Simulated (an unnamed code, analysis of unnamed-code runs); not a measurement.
# H centre (neutral interstitial F) in CaF2: hyperfine coupling, LDA

Aim: the hyperfine coupling of the H centre (neutral interstitial F) in CaF2, to be set beside the measurement. Set-up: LDA, 96-site cell, LDA lattice, 420 eV, k: the single point 1/4 1/4 1/4 then 2x2x2 shifted 0.5 0.5 0.5. The model is a cell of 96 host atoms with 1 F put in. The isotropic coupling follows from the spin density at the nucleus, the nuclear g-factor and the total spin. A local or semilocal functional is the cheapest first rung.

Measured beforehand: 19F on the interstitial side, contact part, printed as 230 G: 644.6 MHz, by EPR (spin resonance) (quoted in “Geometry and charge distribution of H centres in the fluorite structure”, 1981, S Parker, K S Song, C R A Catlow and A M Stoneham, quoting earlier work (1974)). 19F on the lattice side, contact part, printed as 221 G: 619.4 MHz, by EPR (spin resonance) (quoted in “Geometry and charge distribution of H centres in the fluorite structure”, 1981, S Parker, K S Song, C R A Catlow and A M Stoneham, quoting earlier work (1974)).

Program: the unnamed code. Level of theory: plane-wave PAW DFT, LDA; relaxation of all atoms of a defect supercell. Results are calculated unless marked as measured.

## 1. The starting structure

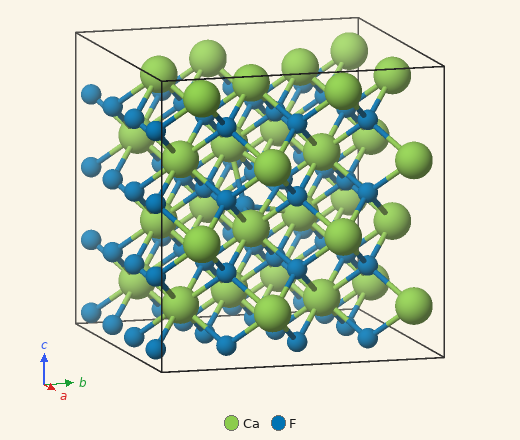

The starting structure, seen slightly off an axis (calcium green, fluorine blue).

The cell holds 97 atoms: 32 Ca and 65 F. Its edges and angles: a = 10.652 Å, b = 10.652 Å, c = 10.652 Å, α = 90.0°, β = 90.0°, γ = 90.0°. It derives from CaF2 (space group Fm-3m). Nearest the centre at fractional (0.333, 0.333, 0.333): F97 at 0.78 Å, F12 at 1.13 Å, Ca27 at 2.17 Å, Ca16 at 2.17 Å, Ca50 at 2.17 Å, F6 at 2.30 Å, F7 at 2.30 Å, F8 at 2.30 Å.

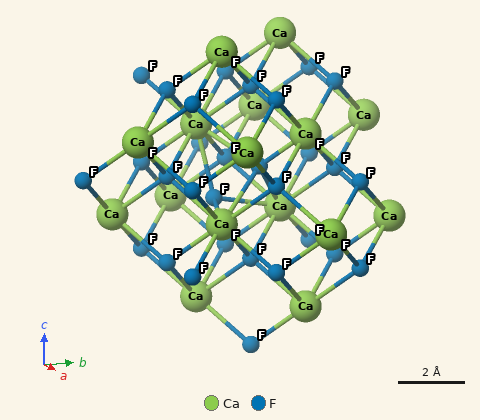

The atoms within 5 Å of the centre.

The host's primitive cell comes from a first run (plane-wave PAW DFT, LDA; relaxation of the host's cell and atoms): vectors of 3.766, 3.766 and 3.766 Å. That is 12.59 Å³ an atom, 7.3 % under the diffraction cell's volume. The supercell is built on it.

## 2. Relaxation, charge 0

Every later number rests on the structure around the defect, so the atoms are relaxed at the host's lattice first.

The input, relax/input.yaml:

```yaml
relax:
  f_tol: 0.02
  max_steps: 80
  escape_saddle: false
crystal:
  lattice:
    - [10.6523158, 0.0, 0.0]
    - [0.0, 10.6523158, 0.0]
    - [0.0, 0.0, 10.6523158]
  atoms:
    - { symbol: Ca, position: [0.0, 0.0, 0.0] }
    - { symbol: Ca, position: [0.0, 0.25, 0.25] }
    - { symbol: Ca, position: [0.25, 0.0, 0.25] }
    - { symbol: Ca, position: [0.25, 0.25, 0.0] }
    - { symbol: F, position: [0.125, 0.125, 0.125] }
    - { symbol: F, position: [0.125, 0.375, 0.375] }
    - { symbol: F, position: [0.375, 0.125, 0.375] }
    - { symbol: F, position: [0.375, 0.375, 0.125] }
    - { symbol: F, position: [0.125, 0.125, 0.375] }
    - { symbol: F, position: [0.125, 0.375, 0.125] }
    - { symbol: F, position: [0.375, 0.125, 0.125] }
    - { symbol: F, position: [0.3939724, 0.3939724, 0.3939724] }
[... 3 atom lines left out ...]
    - { symbol: Ca, position: [0.25, 0.25, 0.5] }
    - { symbol: F, position: [0.125, 0.125, 0.625] }
[... 2 atom lines left out ...]
    - { symbol: F, position: [0.375, 0.375, 0.625] }
[... 1 atom line left out ...]
    - { symbol: F, position: [0.125, 0.375, 0.625] }
    - { symbol: F, position: [0.375, 0.125, 0.625] }
    - { symbol: F, position: [0.375, 0.375, 0.875] }
[... 2 atom lines left out ...]
    - { symbol: Ca, position: [0.25, 0.5, 0.25] }
[... 1 atom line left out ...]
    - { symbol: F, position: [0.125, 0.625, 0.125] }
[... 1 atom line left out ...]
    - { symbol: F, position: [0.375, 0.625, 0.375] }
[... 1 atom line left out ...]
    - { symbol: F, position: [0.125, 0.625, 0.375] }
[... 1 atom line left out ...]
    - { symbol: F, position: [0.375, 0.625, 0.125] }
    - { symbol: F, position: [0.375, 0.875, 0.375] }
    - { symbol: Ca, position: [0.0, 0.5, 0.5] }
[... 1 atom line left out ...]
    - { symbol: Ca, position: [0.25, 0.5, 0.75] }
    - { symbol: Ca, position: [0.25, 0.75, 0.5] }
    - { symbol: F, position: [0.125, 0.625, 0.625] }
[... 5 atom lines left out ...]
    - { symbol: F, position: [0.375, 0.625, 0.625] }
[... 2 atom lines left out ...]
    - { symbol: Ca, position: [0.5, 0.25, 0.25] }
[... 2 atom lines left out ...]
    - { symbol: F, position: [0.625, 0.125, 0.125] }
    - { symbol: F, position: [0.625, 0.375, 0.375] }
[... 2 atom lines left out ...]
    - { symbol: F, position: [0.625, 0.125, 0.375] }
    - { symbol: F, position: [0.625, 0.375, 0.125] }
[... 1 atom line left out ...]
    - { symbol: F, position: [0.875, 0.375, 0.375] }
    - { symbol: Ca, position: [0.5, 0.0, 0.5] }
    - { symbol: Ca, position: [0.5, 0.25, 0.75] }
[... 1 atom line left out ...]
    - { symbol: Ca, position: [0.75, 0.25, 0.5] }
[... 5 atom lines left out ...]
    - { symbol: F, position: [0.625, 0.375, 0.625] }
[... 2 atom lines left out ...]
    - { symbol: Ca, position: [0.5, 0.5, 0.0] }
    - { symbol: Ca, position: [0.5, 0.75, 0.25] }
    - { symbol: Ca, position: [0.75, 0.5, 0.25] }
[... 1 atom line left out ...]
    - { symbol: F, position: [0.625, 0.625, 0.125] }
[... 3 atom lines left out ...]
    - { symbol: F, position: [0.625, 0.625, 0.375] }
[... 3 atom lines left out ...]
    - { symbol: Ca, position: [0.5, 0.5, 0.5] }
[... 11 atom lines left out ...]
    - { symbol: F, position: [0.290438, 0.290438, 0.290438] }
basis:
  ecutwfc: 420
  xc_grid: 2
hamiltonian:
  xc: lda
kpoints:
  mp_grid: { grid: [1, 1, 1], shift: [0.25, 0.25, 0.25] }
magnetization:
  spin_polarized: true
  initial_magnetization: 1
  spin_locking: { lock_magnetization: hard }
scf:
  occupations: { method: fermi_dirac, width: 0.01 }
  max_iter: 120
output:
  forces: true
checkpoint:
  write: "../relax.run"
  compress: false
  write_wavefunctions: true
  write_every: 100000
```

Run with:

```
$ dft run input.yaml --threads 2 --pin off --max-ram 4710MiB --backend cpu --events-out ev --progress --plain --runs-dir out
```

Numbers of over 12 decimals in the logs are rounded to 6 here.

Log:

```text
[... repeated set-up lines and file paths are left out, and long positions are rounded to six places ...]
Engine: dft, aarch64-unknown-linux-gnu
Pseudopotentials: kind: paw
Pseudopotential: Ca, paw, valence charge 10, recommended cutoff 420 eV (normal), Ca.paw
Pseudopotential: F, paw, valence charge 7, recommended cutoff 420 eV (normal), F.paw
Functional definition: SPW92
  exchange = slater_x
  correlation = pw_c
Crystal: 97 atoms, lattice volume = 1208.738 Å³
Basis set: ecut = 420 eV, 23583 PW (Γ), exchange–correlation on 144×144×144 points (8 copies of the dense FFT grid, shifted against one another)
Bands: 485, of which v1, the nominal top of the filled ones, is band 388 counted from 1 (387 counted from 0)
Symmetry: 6 space group operations
Space group: R3m (ITA 160), of the structure as read, at distance tolerance 1.1e-4 Å
Magnetic group: BNS 160.65 (UNI 1295), of the structure as read, at distance tolerance 1.1e-4 Å
k-points: 1
Non-local potential: Ca, projectors of the file, l = 0: 3, l = 1: 2, l = 2: 2
Non-local potential: F, projectors of the file, l = 0: 2, l = 1: 2, l = 2: 1
PAW form: soft (Blöchl's): semilocal exchange-correlation on the pseudo side does not see the compensation charge
PAW frozen core: Ca, regenerated for the run's functional, and the local potential with it (the file was generated under x = pbe(κ = 0.804, μ = 0.219515), c = pbe(β = 0.066725))
PAW frozen core: F, regenerated for the run's functional, and the local potential with it (the file was generated under x = pbe(κ = 0.804, μ = 0.219515), c = pbe(β = 0.066725))
PAW one-centre angular grid: Ca, 110 points (default); XC on 64 Gauss nodes
PAW one-centre angular grid: F, 110 points (default); XC on 64 Gauss nodes
Initial density: superposition of atomic densities (chi_scale 0.1, normalization cell, long waves kept (reshape's long-wave potential 0.35 eV rms))
Starting moments: Σ|m| = 1 μB on 97 of 97 sites
Initial wavefunctions: pseudopotential atomic-orbital guess
Functional: x = slater, c = lda
SCF iter   1: F=—  HF=-108633.551240 eV  |F-HF|=—  |Δ(HF+E_count)|=         —  Δρ=9.19e-2 (↑8.89e-2 ↓9.19e-2)  dr2=3.85e2  dr2_m=8.57e-1  M=1.000 μB ∫|m|=1.084 μB  β_m=0.30  ethr=3.10e-3  ⟨swp⟩=9.0  Hψ=5088  notcnv=0  defer=15
preconditioner: auto → Resta (q_TF=auto, 2.533 Å⁻¹)  ε∞=4.3  [insulator: Δε(μ)=0.675 eV  Ē_g=15.610 eV  σ=0.010 eV  W_gap=1.00  n_scr=340 (ndim 8)  ℏωp=28.5 eV  f_vac=0.000  D(μ)=0.00/eV (n_scr^D=0)  ε∞_Penn≈4.3]
spin=Collinear: Resta preconditioning applied to the charge; magnetization (m = ρ↑ − ρ↓) channel mixes plain (no charge-response kernel on spin).
SCF iter   2: F=—  HF=-108546.800193 eV  |F-HF|=—  |Δ(HF+E_count)|=    8.68e1  Δρ=3.11e-2 (↑2.91e-2 ↓3.11e-2)  dr2=6.09e1  dr2_m=7.04e-1  M=1.000 μB ∫|m|=1.081 μB  β_m=0.37  ethr=3.10e-3  ⟨swp⟩=4.0  Hψ=2206  notcnv=0  defer=179
SCF iter   3: F=—  HF=-108528.940762 eV  |F-HF|=—  |Δ(HF+E_count)|=    1.79e1  Δρ=1.60e-2 (↑1.44e-2 ↓1.60e-2)  dr2=1.69e1  dr2_m=2.51e-1  M=1.000 μB ∫|m|=1.077 μB  β_m=0.60  ethr=3.10e-3  ⟨swp⟩=4.5  Hψ=1942  notcnv=0  defer=177
SCF iter   4: F=—  HF=-108522.682203 eV  |F-HF|=—  |Δ(HF+E_count)|=    6.26e0  Δρ=1.78e-2 (↑7.23e-3 ↓1.78e-2)  dr2=5.06e0  dr2_m=4.79e-1  M=1.000 μB ∫|m|=1.079 μB  β_m=0.53  ethr=2.18e-3  ⟨swp⟩=4.5  Hψ=1917  notcnv=0  defer=186
SCF iter   5: F=—  HF=-108521.876334 eV  |F-HF|=—  |Δ(HF+E_count)|=   8.06e-1  Δρ=1.25e-2 (↑3.54e-3 ↓1.25e-2)  dr2=1.50e0  dr2_m=3.88e-1  M=1.000 μB ∫|m|=1.058 μB  β_m=0.71  ethr=6.53e-4  ⟨swp⟩=3.5  Hψ=1844  notcnv=0  defer=186
SCF iter   6: F=—  HF=-108522.155233 eV  |F-HF|=—  |Δ(HF+E_count)|=   2.79e-1  Δρ=1.07e-2 (↑3.85e-3 ↓1.07e-2)  dr2=1.46e0  dr2_m=1.91e-1  M=1.000 μB ∫|m|=1.103 μB  β_m=0.56  ethr=1.94e-4  ⟨swp⟩=4.5  Hψ=1847  notcnv=0  defer=186
SCF iter   7: F=—  HF=-108521.894445 eV  |F-HF|=—  |Δ(HF+E_count)|=   2.61e-1  Δρ=7.37e-3 (↑8.33e-4 ↓7.37e-3)  dr2=3.99e-1  dr2_m=1.39e-1  M=1.000 μB ∫|m|=1.099 μB  β_m=0.65  ethr=1.88e-4  ⟨swp⟩=2.5  Hψ=1837  notcnv=0  defer=186
SCF iter   8: F=—  HF=-108521.855651 eV  |F-HF|=—  |Δ(HF+E_count)|=   3.88e-2  Δρ=4.73e-3 (↑4.13e-4 ↓4.73e-3)  dr2=1.67e-1  dr2_m=5.99e-2  M=1.000 μB ∫|m|=1.094 μB  β_m=0.82  ethr=5.14e-5  ⟨swp⟩=5.0  Hψ=1358  notcnv=0  defer=186
SCF iter   9: F=—  HF=-108521.832578 eV  |F-HF|=—  |Δ(HF+E_count)|=   2.31e-2  Δρ=5.65e-4 (↑4.59e-4 ↓5.65e-4)  dr2=7.44e-3  dr2_m=2.75e-4  M=1.000 μB ∫|m|=1.078 μB  β_m=0.69  ethr=2.16e-5  ⟨swp⟩=5.0  Hψ=1855  notcnv=0  defer=186
SCF iter  10: F=—  HF=-108521.833096 eV  |F-HF|=—  |Δ(HF+E_count)|=   5.18e-4  Δρ=4.48e-4 (↑1.26e-4 ↓4.48e-4)  dr2=1.31e-3  dr2_m=5.43e-4  M=1.000 μB ∫|m|=1.076 μB  β_m=0.84  ethr=9.60e-7  ⟨swp⟩=3.0  Hψ=1501  notcnv=0  defer=186
SCF iter  11: F=—  HF=-108521.833257 eV  |F-HF|=—  |Δ(HF+E_count)|=   1.61e-4  Δρ=5.01e-4 (↑5.55e-5 ↓5.01e-4)  dr2=1.94e-3  dr2_m=6.80e-4  M=1.000 μB ∫|m|=1.079 μB  β_m=0.70  ethr=1.69e-7  ⟨swp⟩=2.0  Hψ=1588  notcnv=0  defer=186
SCF iter  12: F=—  HF=-108521.833104 eV  |F-HF|=—  |Δ(HF+E_count)|=   1.53e-4  Δρ=8.90e-5 (↑1.72e-5 ↓8.90e-5)  dr2=8.32e-5  dr2_m=2.22e-5  M=1.000 μB ∫|m|=1.077 μB  β_m=0.66  ethr=1.69e-7  ⟨swp⟩=2.0  Hψ=1430  notcnv=0  defer=186
[...]
relax step   2: F+E_penalty+E_count = -108522.46118558 eV  Δ(F+E_penalty+E_count) = -6.281e-1 eV  max|allowed force component| = 8.921e-1 eV/Å  Δτ_max = 0.1405 Å  (7 SCF iters, dr2 threshold 1.00e-4 eV, accepted)
relax step   3: F+E_penalty+E_count = -108522.69446834 eV  Δ(F+E_penalty+E_count) = -2.333e-1 eV  max|allowed force component| = 5.279e-1 eV/Å  Δτ_max = 0.2000 Å  (7 SCF iters, dr2 threshold 4.97e-5 eV, accepted)
relax step   4: F+E_penalty+E_count = -108522.80359860 eV  Δ(F+E_penalty+E_count) = -1.091e-1 eV  max|allowed force component| = 1.387e-1 eV/Å  Δτ_max = 0.1950 Å  (8 SCF iters, dr2 threshold 7.75e-5 eV, accepted)
relax step   5: F+E_penalty+E_count = -108522.83152164 eV  Δ(F+E_penalty+E_count) = -2.792e-2 eV  max|allowed force component| = 4.712e-2 eV/Å  Δτ_max = 0.0970 Å  (10 SCF iters, dr2 threshold 1.33e-6 eV, accepted)
relax step   6: F+E_penalty+E_count = -108522.82174705 eV  Δ(F+E_penalty+E_count) = +9.775e-3 eV  max|allowed force component| = 1.012e-1 eV/Å  Δτ_max = 0.0922 Å  (11 SCF iters, rejected (line search))
relax step   7: F+E_penalty+E_count = -108522.84046928 eV  Δ(F+E_penalty+E_count) = -8.948e-3 eV  max|allowed force component| = 1.918e-2 eV/Å  Δτ_max = 0.0448 Å  (10 SCF iters, accepted)
relax step   8: F+E_penalty+E_count = -108522.84145543 eV  Δ(F+E_penalty+E_count) = -9.861e-4 eV  max|allowed force component| = 2.124e-2 eV/Å  Δτ_max = 0.0228 Å  (9 SCF iters, accepted)
relax step   9: F+E_penalty+E_count = -108522.84102546 eV  Δ(F+E_penalty+E_count) = +4.300e-4 eV  max|allowed force component| = 5.656e-2 eV/Å  Δτ_max = 0.0715 Å  (11 SCF iters, rejected (line search))
relax step  10: F+E_penalty+E_count = -108522.84313648 eV  Δ(F+E_penalty+E_count) = -1.681e-3 eV  max|allowed force component| = 9.286e-3 eV/Å  Δτ_max = 0.0349 Å  (9 SCF iters, accepted)
[...]
relax step  11: F+E_penalty+E_count = -108522.84353697 eV  Δ(F+E_penalty+E_count) = -4.005e-4 eV  max|allowed force component| = 7.241e-3 eV/Å  Δτ_max = 0.0336 Å  (9 SCF iters, accepted)
NSCF: frozen V_eff on 1 k-points
the band table was solved once a step of the walk had ended and its energy, with any forces and stress, was formed, with the checks that follow a solve (3704 applications of the Hamiltonian). They found nothing against the state; [...]
SCF converged after 9 iterations
Stability checked in part: among states of this total moment the steps that led to this state did not find it unstable. No probe was made; neither looks for a lower state of another moment (fixed_total_moment; see scf.lower_state_search)
Magnetization: 1.0000 μB (388.0000 up, 387.0000 down)
Absolute magnetization: 1.0863 μB (∫|ρ↑−ρ↓|, with the PAW one-centre terms)
Spin contamination: 0.0015 ħ² per cell (⟨S²⟩ above its minimum at these occupations)
Per-site moments (μB) at R_I (Å): [(0.00105256, 0.940127), (-0.000754924, 0.941870), (-0.000754924, 0.941870), [... 94 left out ...]
Free energy (F): -108522.843537 eV
Harris-Foulkes:  -108522.843537 eV  (|F-HF|=1.40e-8)
Internal energy: -108522.843534 eV  (E = F + TS)
E sigma→0 (E₀):  -108522.843536 eV
Entropy (-TS):   -0.000003 eV (-0.000 meV/atom)
Fermi energy:    3.933939 (↑ 7.598855, ↓ 3.933939) eV
--- Per-component energies (eV) ---
  E_band       = -5546.809655
  E_kinetic    = 22342.935801
  E_local      = -55610.057510  (includes V_loc(G=0)·N_el)
  E_nonlocal   = 7067.051384
  E_hartree    = 19615.259074
  E_xc         = -9469.512116
  E_vxc        = -12098.932085  (∫ρ·V_xc dr)
  E_paw        = -38318.955660  (= ΣΔE_a)
  E_vpaw       = -6478.457477  (= ΣTr[D̂ρ^β])
  E_aug_tail   = 0.132601  (compensation charges beyond the density's cutoff)
  E_ewald      = -54166.119774
  E_core_change = 16.422666  (= ΣΔE_core)
  E_smearing   = -0.000003  (= −TS)
  E_closure    = -0.000000  (closes the sum)
  Σ components = -108522.843537   (vs F -108522.843537, Δ=0.00e0)
--- Forces (eV/Å), atoms counted from 1 ---
  atom   1  Ca    -0.00275882    -0.00275882    -0.00275882
  atom   2  Ca     0.00493290     0.00532192     0.00532192
  [... 3 atoms left out ...]
  atom   6  F      0.00724122    -0.00675493    -0.00675493
  atom   7  F     -0.00675493     0.00724122    -0.00675493
  atom   8  F     -0.00675493    -0.00675493     0.00724122
  [... 1 atom left out ...]
  atom  10  F     -0.00050291    -0.00029009    -0.00050291
  [... 1 atom left out ...]
  atom  12  F     -0.00234074    -0.00234074    -0.00234074
  [... 3 atoms left out ...]
  atom  16  Ca    -0.00103605    -0.00103605    -0.00325538
  [... 10 atoms left out ...]
  atom  27  Ca    -0.00103605    -0.00325538    -0.00103605
  [... 22 atoms left out ...]
  atom  50  Ca    -0.00325538    -0.00103605    -0.00103605
  [... 34 atoms left out ...]
  atom  85  Ca     0.00063657     0.00063657     0.00063657
  [... 11 atoms left out ...]
  atom  97  F      0.00266305     0.00266305     0.00266305
  max |Σ_I F_I| component: 2.41e-5 eV/Å
--- Band table (eV) ---
  k-point 0 ↑: bands = ["-31.5058", "-31.4895", "-31.4840", "-31.4840", [... 477 left out ...] "14.2130", "14.2130", "14.2242", "14.2935"]
  k-point 0 ↓: bands = ["-31.5063", "-31.4888", "-31.4849", "-31.4849", [... 477 left out ...] "14.2155", "14.2155", "14.2296", "14.2942"]
--- Relaxed structure (11 steps of the walk, 9 accepted, 0 SCFs on fresh bases) ---
  F+E_penalty+E_count = -108522.84353697 eV   max|allowed force component| = 7.241e-3 eV/Å
  atoms:
    - { symbol: Ca, position: [-0.000150, -0.000150, -0.000150] }
    - { symbol: Ca, position: [0.002901, 0.254494, 0.254494] }
    [... 3 atoms left out ...]
    - { symbol: F, position: [0.118138, 0.382294, 0.382294] }
    - { symbol: F, position: [0.382294, 0.118138, 0.382294] }
    - { symbol: F, position: [0.382294, 0.382294, 0.118138] }
    [... 1 atom left out ...]
    - { symbol: F, position: [0.118994, 0.382889, 0.118994] }
    [... 1 atom left out ...]
    - { symbol: F, position: [0.371378, 0.371378, 0.371378] }
    [... 3 atoms left out ...]
    - { symbol: Ca, position: [0.246693, 0.246693, 0.498264] }
    [... 10 atoms left out ...]
    - { symbol: Ca, position: [0.246693, 0.498264, 0.246693] }
    [... 22 atoms left out ...]
    - { symbol: Ca, position: [0.498264, 0.246693, 0.246693] }
    [... 34 atoms left out ...]
    - { symbol: Ca, position: [0.501489, 0.501489, 0.501489] }
    [... 11 atoms left out ...]
    - { symbol: F, position: [0.250778, 0.250778, 0.250778] }
```

Elapsed: 28 min, on 2 threads of Arm Neoverse V2, shared host; peak memory 3.5 GiB.

(Part 1 of 2 ends here.)

[Logs are printed without paths, hosts, clocks, repeated set-up lines and the standing remarks that a program may print on its own settings, such as how far it seeks lower states.]

[Hosts, paths, dates, database ids (printed as entryN), source tags and the programs' standing remarks are cut or masked in the printed files.]

[For some hosts the program warned that the k-mesh of the response run may be too coarse for force constants and the static dielectric constant; such warnings are not shown here.]
